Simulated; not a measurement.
**CHN (singlet): correlated methods under varied settings at distance N1–C2 = 1.582 Å**

Aim: run CHN (singlet) at one geometry under a spread of methods and options, and see what each costs and gives.

Computed with an electronic-structure code, Gaussian basis. Level: the settings change from run to run.

27 further runs of the same task are left out: 1 for a known fault of the program, 23 that didn't finish, 3 set aside as unsound or not needed.

**1. What is computed**

The geometry derives from a PBE0/def2-TZVP stationary point (not a proven minimum). One bond is set to the value named and the two fragments are kept rigid.

3 atoms, charge 0, spin multiplicity 1.

Atoms are counted from 1 here; the program's logs count them from 0.

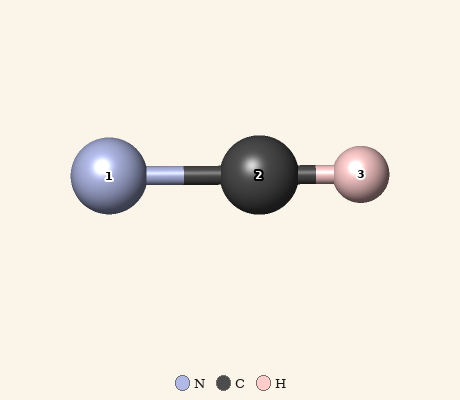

The structure; nitrogen light blue, carbon dark grey, hydrogen pink; atoms are numbered from 1 in the order of the file.

**2. CCSDT(Q) on RHF/6-31G**

Contents of in.yaml:

```yaml
crystal:
  periodic: [false, false, false]
  atoms:
    - {symbol: N, position_ang: [0.000000, 0.000000, 1.410908]}
    - {symbol: C, position_ang: [0.000000, 0.000000, -0.171092]}
    - {symbol: H, position_ang: [0.000000, 0.000000, -1.239817]}
basis:
  gaussian: {orbitals: 6-31G}
magnetization: {spin_polarized: false}
correlation: {method: ccsdt_q, electrons: outside_noble_gas, diis_vectors: 1}
output: {forces: true}
```

Started as:

```console
> dft run in.yaml --threads 1 --pin off --events-out ev --progress --plain --max-ram 2393MiB
```

The program printed:

```text
Functional definition: HF
  name "HF"
  cite "Fock, Z. Phys. 61, 126 (1930) doi:10.1007/BF01340294"
  parent pbe
  exchange = exact_x
  correlation = 0
448 factors; integrals over basis functions are off by at most 5.3e-8 eV
mean field evaluation 1: about -2516.1642 eV, gradient 3.7e1 eV
mean field evaluation 2: about -2516.1681 eV, gradient 3.7e1 eV
mean field evaluation 4: about -2519.7918 eV, gradient 2.1e0 eV
mean field evaluation 8: about -2519.8178 eV, gradient 4.5e-4 eV
mean field evaluation 16: about -2519.8178 eV, gradient 1.5e-4 eV
mean field evaluation 32: about -2519.7870 eV, gradient 2.1e0 eV
mean field evaluation 64: about -2519.8222 eV, gradient 2.9e-5 eV
mean field evaluation 96: about -2507.5181 eV, gradient 4.3e1 eV
mean field evaluation 128: about -2496.4580 eV, gradient 4.7e1 eV
mean field -2519.82222170 eV, -92.6017586506 hartree, gradient 2.4e-6 eV, S^2 0.000000; 5 other end points of the search recorded, 0 dependent functions left out; unrestricted orbitals would lower it
determinant -2519.82222170 eV, -92.6017586506 hartree, with singles and doubles -2527.85783102 eV, -92.8970618465 hartree
determinant -2519.81779113 eV, -92.6015958302 hartree, with singles and doubles -2527.88991553 eV, -92.8982409304 hartree
determinant -2519.82222170 eV, -92.6017586506 hartree, with singles and doubles -2527.88347483 eV, -92.8980042389 hartree
determinant -2519.81779113 eV, -92.6015958302 hartree, with singles and doubles -2527.87749619 eV, -92.8977845280 hartree
mean field evaluation 160: about -2519.8178 eV, gradient 1.9e-6 eV
mean field evaluation 192: about -2521.1695 eV, gradient 2.8e-1 eV
mean field evaluation 224: about -2519.4420 eV, gradient 1.9e1 eV
unrestricted determinant -2523.06773263 eV, -92.7210289775 hartree, S^2 1.7323
2 core orbitals not correlated: weight in the atoms' cores, before any rotation towards them, 1.000 or more for the frozen orbitals, at most 0.000 for the correlated occupied ones
reference -2519.81779113 eV, -92.6015958302 hartree; 5, 5 occupied and 13, 13 virtual orbitals, 448 factors
second order -9.11559735 eV of doubles, -0.00000000 eV of singles
cycle   1  -6.40919046 eV  change     2.7e0 eV  update   2.7e-1
cycle   2  -7.80816778 eV  change    -1.4e0 eV  update   2.1e-1
cycle   3  -8.19766670 eV  change   -3.9e-1 eV  update   5.1e-2
cycle   4  -8.24891358 eV  change   -5.1e-2 eV  update   3.5e-2
cycle   5  -8.30584463 eV  change   -5.7e-2 eV  update   2.9e-2
cycle   6  -8.38295412 eV  change   -7.7e-2 eV  update   2.1e-2
cycle   7  -8.43463163 eV  change   -5.2e-2 eV  update   1.7e-2
cycle   8  -8.46295704 eV  change   -2.8e-2 eV  update   1.3e-2
cycle   9  -8.47509021 eV  change   -1.2e-2 eV  update   1.0e-2
cycle  10  -8.50342197 eV  change   -2.8e-2 eV  update   7.6e-3
cycle  11  -8.51447335 eV  change   -1.1e-2 eV  update   5.9e-3
cycle  12  -8.52571557 eV  change   -1.1e-2 eV  update   4.6e-3
cycle  13  -8.53032684 eV  change   -4.6e-3 eV  update   3.6e-3
cycle  14  -8.54118606 eV  change   -1.1e-2 eV  update   2.7e-3
cycle  15  -8.54362388 eV  change   -2.4e-3 eV  update   2.1e-3
cycle  16  -8.54767832 eV  change   -4.1e-3 eV  update   1.6e-3
cycle  17  -8.54950866 eV  change   -1.8e-3 eV  update   1.2e-3
cycle  18  -8.55371963 eV  change   -4.2e-3 eV  update   9.4e-4
cycle  19  -8.55409179 eV  change   -3.7e-4 eV  update   7.3e-4
cycle  20  -8.55559984 eV  change   -1.5e-3 eV  update   5.8e-4
cycle  21  -8.55632329 eV  change   -7.2e-4 eV  update   4.3e-4
cycle  22  -8.55793599 eV  change   -1.6e-3 eV  update   3.4e-4
cycle  23  -8.55791322 eV  change    2.3e-5 eV  update   2.6e-4
cycle  24  -8.55847596 eV  change   -5.6e-4 eV  update   2.1e-4
cycle  25  -8.55876728 eV  change   -2.9e-4 eV  update   1.5e-4
cycle  26  -8.55936688 eV  change   -6.0e-4 eV  update   1.2e-4
cycle  27  -8.55931868 eV  change    4.8e-5 eV  update   9.4e-5
cycle  28  -8.55952389 eV  change   -2.1e-4 eV  update   7.4e-5
cycle  29  -8.55964396 eV  change   -1.2e-4 eV  update   5.5e-5
cycle  30  -8.55985789 eV  change   -2.1e-4 eV  update   4.2e-5
cycle  31  -8.55983254 eV  change    2.5e-5 eV  update   3.4e-5
cycle  32  -8.55990530 eV  change   -7.3e-5 eV  update   2.6e-5
cycle  33  -8.55995363 eV  change   -4.8e-5 eV  update   1.9e-5
cycle  34  -8.56002690 eV  change   -7.3e-5 eV  update   1.5e-5
cycle  35  -8.56001685 eV  change    1.0e-5 eV  update   1.2e-5
cycle  36  -8.56004137 eV  change   -2.5e-5 eV  update   8.7e-6
cycle  37  -8.56006024 eV  change   -1.9e-5 eV  update   6.7e-6
cycle  38  -8.56008381 eV  change   -2.4e-5 eV  update   5.0e-6
cycle  39  -8.56008133 eV  change    2.5e-6 eV  update   4.2e-6
cycle  40  -8.56008934 eV  change   -8.0e-6 eV  update   2.9e-6
cycle  41  -8.56009649 eV  change   -7.1e-6 eV  update   2.3e-6
cycle  42  -8.56010316 eV  change   -6.7e-6 eV  update   1.7e-6
cycle  43  -8.56010277 eV  change    3.9e-7 eV  update   1.4e-6
cycle  44  -8.56010549 eV  change   -2.7e-6 eV  update   9.7e-7
cycle  45  -8.56010780 eV  change   -2.3e-6 eV  update   7.8e-7
cycle  46  -8.56011010 eV  change   -2.3e-6 eV  update   5.9e-7
cycle  47  -8.56011029 eV  change   -1.9e-7 eV  update   4.8e-7
cycle  48  -8.56011145 eV  change   -1.2e-6 eV  update   3.9e-7
cycle  49  -8.56011162 eV  change   -1.8e-7 eV  update   2.7e-7
cycle  50  -8.56011215 eV  change   -5.3e-7 eV  update   2.7e-7
cycle  51  -8.56011258 eV  change   -4.2e-7 eV  update   2.3e-7
cycle  52  -8.56011353 eV  change   -9.6e-7 eV  update   1.8e-7
cycle  53  -8.56011323 eV  change    3.0e-7 eV  update   1.5e-7
perturbative correction -0.17989729 eV, -0.0066111034 hartree
the calculation of the forces begins
Total energy: -2528.55780165 eV, -92.9227852926 hartree
Atom 0 at     0.000000     0.000000     1.410908 Å, force     0.000000    -0.000000   -10.822923 eV/Å
Atom 1 at     0.000000     0.000000    -0.171092 Å, force     0.000000     0.000000    11.695194 eV/Å
Atom 2 at     0.000000     0.000000    -1.239817 Å, force    -0.000000    -0.000000    -0.872272 eV/Å
Dipole moment:     0.000000    -0.000000    -0.518633 e Å
```

It took 4.6 s on 1 thread of Arm Neoverse V1, shared host.

From the report: correlation -8.7400 eV; T1 0.032; largest double amplitude 0.25.

**3. BCCD/6-31G***

Contents of in.yaml:

```yaml
crystal:
  periodic: [false, false, false]
  atoms:
    - {symbol: N, position_ang: [0.000000, 0.000000, 1.410908]}
    - {symbol: C, position_ang: [0.000000, 0.000000, -0.171092]}
    - {symbol: H, position_ang: [0.000000, 0.000000, -1.239817]}
basis:
  gaussian: {orbitals: "6-31G*"}
magnetization: {spin_polarized: true, initial_magnetization: 0}
hamiltonian: {xc: {name: B3LYP}}
correlation: {method: bccd, electrons: valence}
```

Same command.

The program printed:

```text
Functional definition: B3LYP
  name "B3LYP"
  cite "Stephens, Devlin, Chabalowski & Frisch, J. Phys. Chem. 98, 11623 (1994) doi:10.1021/j100096a001"
  cite "Becke, Phys. Rev. A 38, 3098 (1988) doi:10.1103/PhysRevA.38.3098"
  cite "Lee, Yang & Parr, Phys. Rev. B 37, 785 (1988) doi:10.1103/PhysRevB.37.785"
  cite "Vosko, Wilk & Nusair, Can. J. Phys. 58, 1200 (1980) doi:10.1139/p80-159"
  parameter a0 = 0.2
  parameter ax = 0.72
  parameter ac = 0.81
  exchange = (1 - a0 - ax)*slater_x + ax*b88_x + a0*exact_x
  correlation = (1 - ac)*vwn_rpa_c + ac*lyp_c
316 factors; integrals over basis functions are off by at most 5.5e-4 eV
mean field evaluation 1: about -2533.3523 eV, gradient 2.9e1 eV
mean field evaluation 2: about -2533.3520 eV, gradient 2.9e1 eV
mean field evaluation 4: about -2535.8138 eV, gradient 1.7e1 eV
mean field evaluation 8: about -2537.1355 eV, gradient 8.4e-1 eV
mean field evaluation 16: about -2537.1382 eV, gradient 7.7e-7 eV
mean field evaluation 32: about -2536.6901 eV, gradient 1.1e1 eV
mean field evaluation 64: about -2537.2892 eV, gradient 2.5e-6 eV
mean field -2537.28916307 eV, -93.2436569063 hartree, gradient 2.0e-6 eV, S^2 0.616652; 5 other end points of the search recorded, 0 dependent functions left out
2 core orbitals not correlated: weight in the atoms' cores, before any rotation towards them, 1.000 or more for the frozen orbitals, at most 0.000 for the correlated occupied ones
reference -2521.64526480 eV, -92.6687542490 hartree; 5, 5 occupied and 25, 25 virtual orbitals, 316 factors
second order -8.72024082 eV of doubles, -0.59315406 eV of singles
cycle   1  -7.71833521 eV  change     1.6e0 eV  update   1.9e-1
cycle   2  -8.46899844 eV  change   -7.5e-1 eV  update   7.5e-2
cycle   3  -8.61984453 eV  change   -1.5e-1 eV  update   3.4e-2
cycle   4  -8.66948893 eV  change   -5.0e-2 eV  update   2.7e-2
cycle   5  -8.75072614 eV  change   -8.1e-2 eV  update   2.4e-2
cycle   6  -8.75156915 eV  change   -8.4e-4 eV  update   2.1e-2
cycle   7  -8.76743772 eV  change   -1.6e-2 eV  update   1.6e-2
cycle   8  -8.80016283 eV  change   -3.3e-2 eV  update   1.3e-2
cycle   9  -8.69996415 eV  change    1.0e-1 eV  update   1.0e-2
cycle  10  -8.87701541 eV  change   -1.8e-1 eV  update   5.5e-3
cycle  11  -8.81750721 eV  change    6.0e-2 eV  update   1.1e-2
cycle  12  -8.78448722 eV  change    3.3e-2 eV  update   7.1e-3
cycle  13  -8.75998696 eV  change    2.5e-2 eV  update   4.6e-3
cycle  14  -8.73781312 eV  change    2.2e-2 eV  update   2.8e-3
cycle  15  -8.73600216 eV  change    1.8e-3 eV  update   1.4e-3
cycle  16  -8.72803001 eV  change    8.0e-3 eV  update   1.2e-3
cycle  17  -8.71242567 eV  change    1.6e-2 eV  update   7.4e-4
cycle  18  -8.71553504 eV  change   -3.1e-3 eV  update   3.4e-4
cycle  19  -8.71676477 eV  change   -1.2e-3 eV  update   1.4e-4
cycle  20  -8.71772877 eV  change   -9.6e-4 eV  update   5.1e-5
cycle  21  -8.71775436 eV  change   -2.6e-5 eV  update   3.0e-5
cycle  22  -8.71737144 eV  change    3.8e-4 eV  update   2.2e-5
cycle  23  -8.71741829 eV  change   -4.7e-5 eV  update   6.3e-6
cycle  24  -8.71741706 eV  change    1.2e-6 eV  update   2.2e-6
WARN: the results are in doubt because among natural orbitals full CI differs from the method by -0.265 eV
Total energy: -2530.36268186 eV, -92.9891134169 hartree
In doubt: among natural orbitals full CI differs from the method by -0.265 eV
```

It took 2.9 s on 1 thread of Arm Neoverse V1, shared host.

From the report: ⟨S²⟩ of the determinant 0.617 (pure singlet: 0.00); correlation -8.7174 eV; largest double amplitude 0.21. The determinant is far from a pure spin state, so its energy mixes those of several spin states (harmless only where they are near-degenerate, as at dissociation). Mind the lines of doubt at the end of the log.

**4. BCCD(T) on UHF/cc-pVDZ**

in.yaml, as its differences from that of step 3:

```diff
@@ -7,5 +7,5 @@
 basis:
-  gaussian: {orbitals: "6-31G*"}
+  gaussian: {orbitals: cc-pVDZ}
 magnetization: {spin_polarized: true, initial_magnetization: 0}
-hamiltonian: {xc: {name: B3LYP}}
-correlation: {method: bccd, electrons: valence}
+correlation: {method: bccd_t, electrons: outside_noble_gas}
+scf: {lower_state_search: light}
```

Same command.

The program printed:

```text
Functional definition: HF
  name "HF"
  cite "Fock, Z. Phys. 61, 126 (1930) doi:10.1007/BF01340294"
  parent pbe
  exchange = exact_x
  correlation = 0
313 factors; integrals over basis functions are off by at most 1.4e-3 eV
mean field evaluation 1: about -2518.1093 eV, gradient 2.2e1 eV
mean field evaluation 2: about -2518.1101 eV, gradient 2.2e1 eV
mean field evaluation 4: about -2520.7339 eV, gradient 1.8e0 eV
mean field evaluation 8: about -2520.7738 eV, gradient 7.1e-4 eV
mean field evaluation 16: about -2520.7738 eV, gradient 9.7e-5 eV
mean field evaluation 32: about -2523.8027 eV, gradient 1.9e0 eV
mean field evaluation 64: about -2523.6468 eV, gradient 3.5e0 eV
mean field evaluation 96: about -2520.3287 eV, gradient 1.9e1 eV
mean field evaluation 128: about -2523.9024 eV, gradient 2.3e-3 eV
mean field evaluation 160: about -2521.9235 eV, gradient 4.1e0 eV
mean field evaluation 192: about -2519.8947 eV, gradient 2.3e-3 eV
mean field evaluation 224: about -2519.6925 eV, gradient 8.0e-3 eV
mean field evaluation 256: about -2515.5525 eV, gradient 1.5e-1 eV
mean field evaluation 288: about -2519.7965 eV, gradient 1.3e0 eV
mean field evaluation 320: about -2521.9021 eV, gradient 4.4e0 eV
mean field -2523.90238709 eV, -92.7517019629 hartree, gradient 9.1e-7 eV, S^2 1.701408; 8 other end points of the search recorded, 0 dependent functions left out
determinant -2523.90238709 eV, -92.7517019629 hartree, with singles and doubles -2530.83934957 eV, -93.0066306320 hartree
determinant -2522.29620220 eV, -92.6926757572 hartree, with singles and doubles -2531.02418426 eV, -93.0134231819 hartree
determinant -2523.90238709 eV, -92.7517019629 hartree, with singles and doubles -2530.95802633 eV, -93.0109919226 hartree
determinant -2522.29620220 eV, -92.6926757572 hartree, with singles and doubles -2531.15107130 eV, -93.0180861946 hartree
2 core orbitals not correlated: weight in the atoms' cores, before any rotation towards them, 1.000 or more for the frozen orbitals, at most 0.000 for the correlated occupied ones
reference -2523.90238709 eV, -92.7517019629 hartree; 5, 5 occupied and 26, 26 virtual orbitals, 313 factors
second order -5.25506940 eV of doubles, -0.00000000 eV of singles
cycle   1  -6.97440476 eV  change    8.1e-2 eV  update   1.2e-1
cycle   2  -7.10429272 eV  change   -1.3e-1 eV  update   3.0e-2
cycle   3  -7.02536671 eV  change    7.9e-2 eV  update   2.5e-2
cycle   4  -6.98994008 eV  change    3.5e-2 eV  update   1.9e-2
cycle   5  -6.97183630 eV  change    1.8e-2 eV  update   1.5e-2
cycle   6  -6.96306648 eV  change    8.8e-3 eV  update   1.2e-2
cycle   7  -6.96519802 eV  change   -2.1e-3 eV  update   9.4e-3
cycle   8  -6.98019381 eV  change   -1.5e-2 eV  update   7.2e-3
cycle   9  -6.96956352 eV  change    1.1e-2 eV  update   5.2e-3
cycle  10  -7.01365276 eV  change   -4.4e-2 eV  update   3.3e-3
cycle  11  -7.01238408 eV  change    1.3e-3 eV  update   3.5e-3
cycle  12  -6.99414583 eV  change    1.8e-2 eV  update   3.5e-3
cycle  13  -6.95348910 eV  change    4.1e-2 eV  update   2.6e-3
cycle  14  -6.96826738 eV  change   -1.5e-2 eV  update   8.8e-4
cycle  15  -6.94248949 eV  change    2.6e-2 eV  update   1.0e-3
cycle  16  -6.94497696 eV  change   -2.5e-3 eV  update   2.5e-4
cycle  17  -6.94539884 eV  change   -4.2e-4 eV  update   1.3e-4
cycle  18  -6.94643286 eV  change   -1.0e-3 eV  update   7.6e-5
cycle  19  -6.94630043 eV  change    1.3e-4 eV  update   3.3e-5
cycle  20  -6.94630695 eV  change   -6.5e-6 eV  update   1.5e-5
cycle  21  -6.94631748 eV  change   -1.1e-5 eV  update   7.9e-6
perturbative correction -0.89867053 eV, -0.0330255327 hartree
WARN: the results are in doubt because among natural orbitals full CI differs from the method by -0.189 eV
Total energy: -2531.74737510 eV, -93.0399999548 hartree
In doubt: among natural orbitals full CI differs from the method by -0.189 eV
```

Wall time 2.4 s (1 thread of Arm Neoverse V1, shared host).

From the report: ⟨S²⟩ of the determinant 1.701 (pure singlet: 0.00); correlation -7.8450 eV; largest double amplitude 0.20. The determinant is far from a pure spin state, so its energy mixes those of several spin states (harmless only where they are near-degenerate, as at dissociation). Mind the lines of doubt at the end of the log.

**5. CCSDT(Q)/cc-pVDZ**

Contents of in.yaml:

```yaml
crystal:
  periodic: [false, false, false]
  atoms:
    - {symbol: N, position_ang: [0.000000, 0.000000, 1.410908]}
    - {symbol: C, position_ang: [0.000000, 0.000000, -0.171092]}
    - {symbol: H, position_ang: [0.000000, 0.000000, -1.239817]}
basis:
  gaussian: {orbitals: cc-pVDZ, fitting: {mean_field: def2-universal-jkfit}}
magnetization: {spin_polarized: false}
hamiltonian: {xc: {name: r2SCAN}}
correlation: {method: ccsdt_q, electrons: outside_noble_gas}
scf: {lower_state_search: light}
```

The command is unchanged.

The program printed:

```text
Functional definition: r2SCAN
  name "r2SCAN"
  cite "Furness, Kaplan, Ning, Perdew & Sun, J. Phys. Chem. Lett. 11, 8208 (2020) doi:10.1021/acs.jpclett.0c02405"
  cite "Furness, Kaplan, Ning, Perdew & Sun, J. Phys. Chem. Lett. 11, 9248 (2020) doi:10.1021/acs.jpclett.0c03077"
  parent r2scan
  parameter k0 = 0.174
  parameter k1 = 0.065
  parameter a1 = 4.9479
  exchange = r2scan_x(k0 = k0, k1 = k1, a1 = a1)
  correlation = r2scan_c
170 factors; integrals over basis functions are off by at most 2.4e-1 eV
mean field evaluation 1: about -2534.7306 eV, gradient 2.3e1 eV
mean field evaluation 2: about -2534.7336 eV, gradient 2.3e1 eV
mean field evaluation 4: about -2534.5659 eV, gradient 2.4e1 eV
mean field evaluation 8: about -2535.9927 eV, gradient 2.0e0 eV
mean field evaluation 16: about -2536.0019 eV, gradient 6.5e-6 eV
mean field -2536.00194965 eV, -93.1963526858 hartree, gradient 6.2e-6 eV, S^2 0.000000; 0 other end points of the search recorded, 0 dependent functions left out; unrestricted orbitals would lower it
unrestricted determinant -2523.90170700 eV, -92.7516769701 hartree, S^2 1.7015
2 core orbitals not correlated: weight in the atoms' cores, before any rotation towards them, 1.000 or more for the frozen orbitals, at most 0.000 for the correlated occupied ones
reference -2520.29946626 eV, -92.6192970649 hartree; 5, 5 occupied and 26, 26 virtual orbitals, 170 factors
second order -12.19855186 eV of doubles, -0.39381124 eV of singles
cycle   1  -8.54511879 eV  change     3.8e0 eV  update   3.0e-1
cycle   2  -10.54907879 eV  change    -2.0e0 eV  update   2.6e-1
cycle   3  -10.84082819 eV  change   -2.9e-1 eV  update   5.1e-2
cycle   4  -11.22072311 eV  change   -3.8e-1 eV  update   3.4e-2
cycle   5  -11.30563610 eV  change   -8.5e-2 eV  update   1.7e-2
cycle   6  -11.33524384 eV  change   -3.0e-2 eV  update   7.8e-3
cycle   7  -11.34785343 eV  change   -1.3e-2 eV  update   3.7e-3
cycle   8  -11.35790361 eV  change   -1.0e-2 eV  update   1.6e-3
cycle   9  -11.36008078 eV  change   -2.2e-3 eV  update   5.9e-4
cycle  10  -11.35885737 eV  change    1.2e-3 eV  update   3.3e-4
cycle  11  -11.35890530 eV  change   -4.8e-5 eV  update   1.3e-4
cycle  12  -11.35882944 eV  change    7.6e-5 eV  update   5.3e-5
cycle  13  -11.35876152 eV  change    6.8e-5 eV  update   2.6e-5
cycle  14  -11.35878663 eV  change   -2.5e-5 eV  update   8.7e-6
cycle  15  -11.35879005 eV  change   -3.4e-6 eV  update   3.7e-6
cycle  16  -11.35878939 eV  change    6.5e-7 eV  update   1.8e-6
cycle  17  -11.35878273 eV  change    6.7e-6 eV  update   8.1e-7
cycle  18  -11.35878326 eV  change   -5.3e-7 eV  update   4.6e-7
perturbative correction -0.23465797 eV, -0.0086235214 hartree
WARN: these amplitudes may be one of several solutions (largest doubles amplitude 0.24, level shift 0.32 eV)
Total energy: -2531.89290749 eV, -93.0453481718 hartree
```

Wall time 3.6 s (1 thread of Arm Neoverse V1, shared host).

From the report: correlation -11.5934 eV; T1 0.011; largest double amplitude 0.24. The orbitals are Kohn-Sham ones, so correlation energy and T1 don't compare with those on Hartree-Fock orbitals. The report flags that the cluster equations may have other roots.

**6. CASSCF(6,4)/def2-SVP**

Contents of in.yaml:

```yaml
crystal:
  periodic: [false, false, false]
  atoms:
    - {symbol: N, position_ang: [0.000000, 0.000000, 1.410908]}
    - {symbol: C, position_ang: [0.000000, 0.000000, -0.171092]}
    - {symbol: H, position_ang: [0.000000, 0.000000, -1.239817]}
basis:
  gaussian: {orbitals: def2-SVP}
correlation: {active_space: {window: {electrons: 6, orbitals: 4}, states: [{multiplicity: 1, weights: [1, 1, 1, 1]}, {multiplicity: 3, weights: [1]}]}}
```

Launched as before.

The program printed:

```text
Functional definition: HF
  name "HF"
  cite "Fock, Z. Phys. 61, 126 (1930) doi:10.1007/BF01340294"
  parent pbe
  exchange = exact_x
  correlation = 0
580 factors; integrals over basis functions are off by at most 2.3e-7 eV
mean field evaluation 1: about -2515.5331 eV, gradient 3.2e1 eV
mean field evaluation 2: about -2515.5353 eV, gradient 3.2e1 eV
mean field evaluation 4: about -2518.2760 eV, gradient 2.6e0 eV
mean field evaluation 8: about -2518.3164 eV, gradient 1.0e-3 eV
mean field evaluation 16: about -2518.3164 eV, gradient 1.9e-4 eV
mean field evaluation 32: about -2518.2351 eV, gradient 1.9e0 eV
mean field -2518.32170945 eV, -92.5466158424 hartree, gradient 7.1e-6 eV, S^2 0.000000; 3 other end points of the search recorded, 0 dependent functions left out
reference -2518.32170945 eV, -92.5466158424 hartree; 7, 7 occupied and 26, 26 virtual orbitals, 580 factors
state -2520.08110250 eV, -92.6112723446 hartree
state -2516.59553089 eV, -92.4831799507 hartree
state -2513.08447359 eV, -92.3541509748 hartree
state -2512.81042102 eV, -92.3440797286 hartree
state -2518.24466063 eV, -92.5437843506 hartree
Total energy: -2516.16323773 eV, -92.4672934698 hartree
```

Wall time 0.57 s (1 thread of Arm Neoverse V1, shared host).

From the report: 16 determinants; active occupations (of the averaged states) 1.80, 1.72, 1.40, 1.08.

(Part 1 of 2 ends here.)
